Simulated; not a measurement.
**Run report: MoS₂, single-point calculation**

MoS₂ (3 atoms in the cell), computed with DFT LDA+D3(BJ), scalar-relativistic, plane waves, PAW, PAW set soft_1, no spin polarisation.

The structure derives from an entry of the Crystallography Open Database.

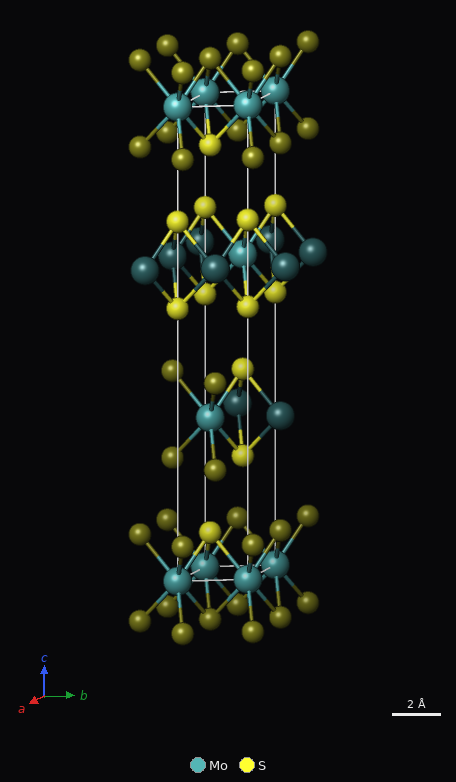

Figure 1. The input geometry (ball-and-stick view of the cell 3 times as large as that of the calculation, set on its symmetry axes, seen slightly off an axis; neighbours outside the cell are drawn fainter).

### Summary

- outcome: converged
- space group (tolerance 0.01 Å): R3m (160)
- electrons treated: 26
- free energy: −6584.7120 eV
- Fermi energy: 10.380 eV
- gap on the k-point mesh: 0.20 eV
- pressure: −19.59 GPa
- largest force (length of the vector): 3.810 eV/Å
- hardware: 1 thread of Arm Neoverse N1, 98 GiB of memory available, shared host
- wall time: 50 s
- peak memory: 0.43 GiB

### Notes

Notes on the run: the PAW datasets were made with another functional; the dispersion correction has no parameters fitted for this combination and takes those fitted for PBE.

### Input
```yaml
crystal:
  lattice:
    - [1.5005, 0.8663140789, 6.8769]
    - [-1.5005, 0.8663140789, 6.8769]
    - [0.0, -1.7326281578, 6.8769]
  atoms:
    - { symbol: Mo, position: [6.75998e-05, 6.75998e-05, 6.75998e-05] }
    - { symbol: S, position: [0.7581661549, 0.7581661549, 0.7581661549] }
    - { symbol: S, position: [0.5750662452, 0.5750662452, 0.5750662452] }
basis:
  ecutwfc: 420
kpoints:
  mp_grid: { grid: [12, 12, 12] }
hamiltonian:
  xc: lda
  pseudopotentials: { kind: paw, paw: { folder: soft_1 } }
  dispersion: d3bj
scf:
  occupations: { method: gaussian, width: 0.03 }
output:
  forces: true
  stress: true
  eigenvalues: true
  write_density: true
  write_potential: true
  elf: true
  volumetric_format: npy
```

Launch command:
```bash
dft run input.yaml --threads 1 --pin off --max-ram 2048MiB --backend cpu --events-out ev --progress --plain --runs-dir out
```

### What the program printed
```
Warning: [file] the record states the generating functional pbe (its physics header spells it `PBE`), which answers neither for hamiltonian.xc's functional nor for the lda family's — results may be inconsistent (PPs are generated against a specific XC)
Warning: [file] the record states the generating functional pbe (its physics header spells it `PBE`), which answers neither for hamiltonian.xc's functional nor for the lda family's — results may be inconsistent (PPs are generated against a specific XC)
Warning: the engine holds no damping parameters fitted to this dispersion correction and functional, so the run takes those fitted to pbe (hamiltonian.dispersion, under Limitations)
basis.fft_grid_basis auto: the FFT boxes are laid along the combinations [[1, -1, 0], [0, 1, 0], [0, -1, 1]] of the cell's own vectors, 3.001, 7.092 and 3.001 Å long. The dense box has 24×48×24 points. Along the cell's own vectors, as sized, it would have 48×48×48, 4.00 times as many. Of the 6 symmetry operations that the crystal satisfies within crystal.symmetry.tolerance (time reversal apart; of a slab, those that keep its plane) the dense box along the cell's own vectors carries 6, and the one as laid loses 4 of those. basis.fft_grid_basis: typed keeps the cell's own vectors: state it where this run's energies or levels are differenced outside the engine with another run's, or held beside a run that keeps those vectors. Those combinations have planes normal to reciprocal vector 3, as the cell's own vectors have. Each planar average written beside output.write_density, output.write_potential has a row for each plane of the box: 24. The volumetric files lie along those combinations, not along the cell's own vectors: a cube or XSF file states them, and fields.json those of NumPy files.
Engine: dft, aarch64-unknown-linux-gnu
Pseudopotentials: kind: paw
Pseudopotential: Mo, paw, valence charge 14, recommended cutoff 420 eV (normal), [file]
Pseudopotential: S, paw, valence charge 6, recommended cutoff 420 eV (normal), [file]
Functional definition: SPW92
  exchange = slater_x
  correlation = pw_c
Crystal: 3 atoms, lattice volume = 53.636 Å³
Basis set: ecut = 420 eV, 1007 PW (Γ), FFT grids on a1−a2, a2, −a2+a3
Bands: 17, of which v1, the nominal top of the filled ones, is band 13 counted from 1 (12 counted from 0)
Symmetry: 6 space group operations
Space group: R3m (ITA 160), of the structure as read, at distance tolerance 3.8e-5 Å
k-points: 189 of 1728 (time reversal used)
Non-local potential: Mo, projectors of the file, l = 0: 3, l = 1: 2, l = 2: 2, l = 3: 1
Non-local potential: S, projectors of the file, l = 0: 2, l = 1: 2, l = 2: 1
PAW form: soft (Blöchl's): semilocal exchange-correlation on the pseudo side does not see the compensation charge
PAW frozen core: Mo, regenerated for the run's functional, and the local potential with it (the file was generated under x = pbe(κ = 0.804, μ = 0.2195149727645171), c = pbe(β = 0.06672455060314922))
PAW frozen core: S, regenerated for the run's functional, and the local potential with it (the file was generated under x = pbe(κ = 0.804, μ = 0.2195149727645171), c = pbe(β = 0.06672455060314922))
PAW one-centre angular grid: Mo, 590 points (default); XC on 64 Gauss nodes
PAW one-centre angular grid: S, 110 points (default); XC on 64 Gauss nodes
Initial density: superposition of atomic densities (chi_scale 0.1, normalization cell, long waves kept (reshape's long-wave potential 0.18 eV rms))
Initial wavefunctions: pseudopotential atomic-orbital guess
Functional: x = slater, c = lda
SCF iter   1: F=—  HF=-6585.761221 eV  |F-HF|=—  |Δ(HF+E_count)|=         —  Δρ=5.15e-2  dr2=3.68e0  ethr=3.10e-3  ⟨swp⟩=6.4  Hψ=18836  notcnv=0
preconditioner: auto → none  [insulator: Δε(μ)=0.311 eV  Ē_g=7.584 eV  σ=0.030 eV  W_gap=1.00  n_scr=4 (ndim 8)  ℏωp=21.5 eV  f_vac=0.000  D(μ)=0.00/eV (n_scr^D=0)  ε∞_Penn≈9.0]
SCF iter   2: F=—  HF=-6584.849263 eV  |F-HF|=—  |Δ(HF+E_count)|=   9.12e-1  Δρ=2.26e-2  dr2=7.81e-1  ethr=3.10e-3  ⟨swp⟩=3.1  Hψ=8618  notcnv=0
SCF iter   3: F=—  HF=-6584.723591 eV  |F-HF|=—  |Δ(HF+E_count)|=   1.26e-1  Δρ=1.15e-2  dr2=5.18e-2  ethr=3.00e-3  ⟨swp⟩=2.2  Hψ=5307  notcnv=0
SCF iter   4: F=—  HF=-6584.712679 eV  |F-HF|=—  |Δ(HF+E_count)|=   1.09e-2  Δρ=1.55e-3  dr2=6.34e-3  ethr=1.99e-4  ⟨swp⟩=2.1  Hψ=5383  notcnv=0
SCF iter   5: F=—  HF=-6584.712001 eV  |F-HF|=—  |Δ(HF+E_count)|=   6.79e-4  Δρ=3.83e-4  dr2=2.00e-4  ethr=2.44e-5  ⟨swp⟩=2.1  Hψ=4297  notcnv=0
SCF iter   6: F=—  HF=-6584.711986 eV  |F-HF|=—  |Δ(HF+E_count)|=   1.46e-5  Δρ=5.96e-5  dr2=5.63e-7  ethr=7.70e-7  ⟨swp⟩=2.4  Hψ=4749  notcnv=0
SCF iter   7: F=—  HF=-6584.711986 eV  |F-HF|=—  |Δ(HF+E_count)|=   3.76e-8  Δρ=1.68e-5  dr2=1.34e-7  ethr=3.85e-10  ⟨swp⟩=13.7  Hψ=28405  notcnv=0
SCF iter   8: F=-6584.711986 eV  HF=-6584.711986 eV  |F-HF|=6.53e-9  |Δ(HF+E_count)|=   3.13e-8  Δρ=3.92e-6  dr2=8.42e-9  ethr=3.85e-10  ⟨swp⟩=10.2  Hψ=21786  notcnv=0
SCF 1 converged in 8 iterations: F = -6584.711986 eV  dr2 = 8.42e-9
  greatest PAW one-centre occupation: 0.998 electrons in one spin orbital (limit 2), on the Mo atom at site 0 (counted from 0), in its partial waves of l = 0
SCF converged after 8 iterations
Free energy (F): -6584.711986 eV
Harris-Foulkes:  -6584.711986 eV  (|F-HF|=6.53e-9)
Internal energy: -6584.711986 eV  (E = F + TS)
E sigma→0 (E₀):  -6584.711986 eV
Fermi energy:    10.379595 eV
--- Per-component energies (eV) ---
  E_band       = -154.006885
  E_kinetic    = 627.688934
  E_local      = -1986.035226  (includes V_loc(G=0)·N_el)
  E_nonlocal   = 224.257887
  E_hartree    = 772.450449
  E_xc         = -349.179378
  E_vxc        = -382.112532  (∫ρ·V_xc dr)
  E_paw        = -4252.908953  (= ΣΔE_a)
  E_vpaw       = -182.707499  (= ΣTr[D̂ρ^β])
  E_aug_tail   = 0.000049  (compensation charges beyond the density's cutoff)
  E_ewald      = -1620.494806
  E_disp       = -1.270152  (pairwise vdW)
  E_core_change = 0.779211  (= ΣΔE_core)
  E_smearing   = -0.000000  (= −TS)
  E_closure    = 0.000000  (closes the sum)
  Σ components = -6584.711986   (vs F -6584.711986, Δ=0.00e0)
--- Forces (eV/Å), atoms counted from 1 ---
  atom   1  Mo     0.00000000    -0.00000000    -0.00886358
  atom   2  S      0.00000000     0.00000000    -3.80155385
  atom   3  S      0.00000000    -0.00000000     3.81042729
  max |Σ_I F_I| component: 9.86e-6 eV/Å
--- Stress (GPa, compression-positive) ---
       -5.239487       0.000000       0.000000
        0.000000      -5.239487       0.000000
       -0.000000      -0.000000     -48.304730
  P = ⅓ Tr σ = -19.5946 GPa (-195.946 kbar)
--- Band table (eV; the first three rows and the last of 189) ---
  k-point 0: bands = ["-50.6701", "-24.9006", "-24.4217", "-24.4217", "-4.1334", "-3.1311", "3.9404", "8.0671", "8.2871", "8.9227", "8.9227", "10.1599", "10.1599", "12.8956", "12.8956", "13.0783", "13.0783"]
  k-point 1: bands = ["-50.6652", "-24.8935", "-24.4626", "-24.4311", "-4.0108", "-3.0505", "4.1049", "8.0300", "8.2524", "8.6421", "9.0615", "9.9644", "10.0006", "12.3597", "12.7744", "12.8818", "13.1689"]
  k-point 2: bands = ["-50.6518", "-24.8742", "-24.5731", "-24.4567", "-3.6545", "-2.8163", "4.5534", "7.6078", "7.8978", "8.4804", "9.3643", "9.4355", "9.5156", "11.3927", "12.5140", "12.7688", "13.3211"]
  k-point 188: bands = ["-50.6701", "-24.9006", "-24.4217", "-24.4217", "-3.8192", "-3.5411", "4.9190", "6.1520", "8.9154", "8.9154", "9.1154", "10.1822", "10.1822", "12.7921", "12.7921", "13.1625", "13.1625"]
```

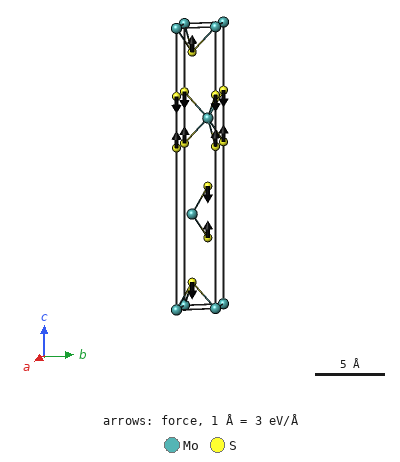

Figure 2. Forces on the atoms as black arrows (ball-and-stick view of the cell 3 times as large as that of the calculation, set on its symmetry axes, seen slightly off an axis); the smallest are left out. The largest act on S3 (3.81 eV/Å); S2 (3.80 eV/Å). Atoms are counted from 1 in the order of the input and aren't labelled in the picture. The geometry is not a stationary point of this energy.

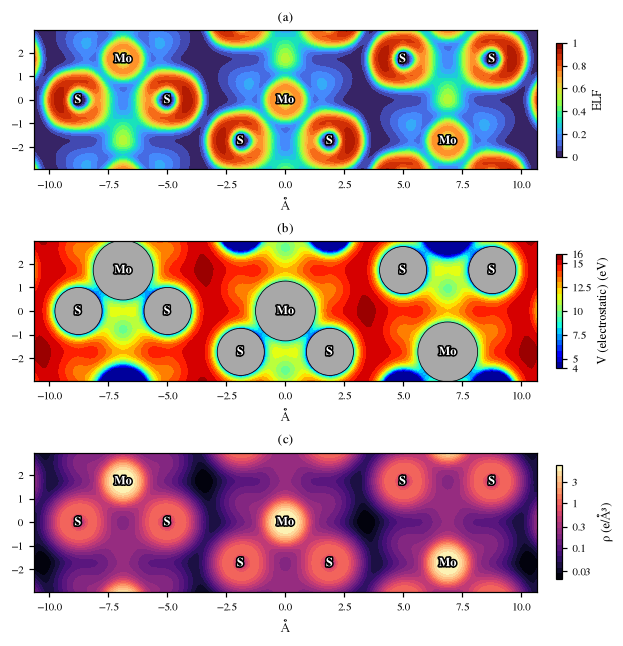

Figure 3. (a) electron localisation function; (b) electrostatic potential energy of an electron; (c) valence electron density on the (110) plane of the conventional cell. Grey discs, where drawn, cover atomic cores. The section cuts through Mo and S sites. Mo–S (2.56 Å): ρ at the midpoint is about 0.46 e/Å³; the ELF is about 0.45 at the midpoint. Away from the nuclei the density in this plane falls to 0.02 e/Å³ at its lowest. The ELF has a maximum of about 0.55 in the space between the atoms. The strong features right at Mo lie inside the PAW spheres (semicore, d or f shells) and say nothing about bonding. Outside the cores the potential energy rises away from the atoms and is highest about 2.3 Å from the nearest atoms; outside the discs it spans about 11 eV, and its zero is arbitrary. Core electrons are frozen (PAW), so the fields are smoothed inside the atomic spheres.

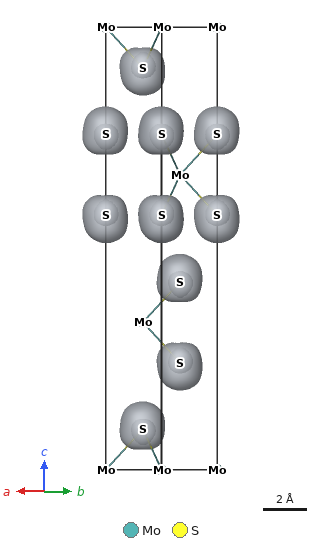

Figure 4. Isosurface of the ELF at 0.7 (grey), seen along [110]. Only the valence region is drawn (cores and ρ < 0.01 e/Å³ removed). Sticks mark near contacts. The outline is the cell set on symmetry axes. Values along the shortest contacts: Mo–S (2.56 Å): the ELF is about 0.45 at the midpoint.
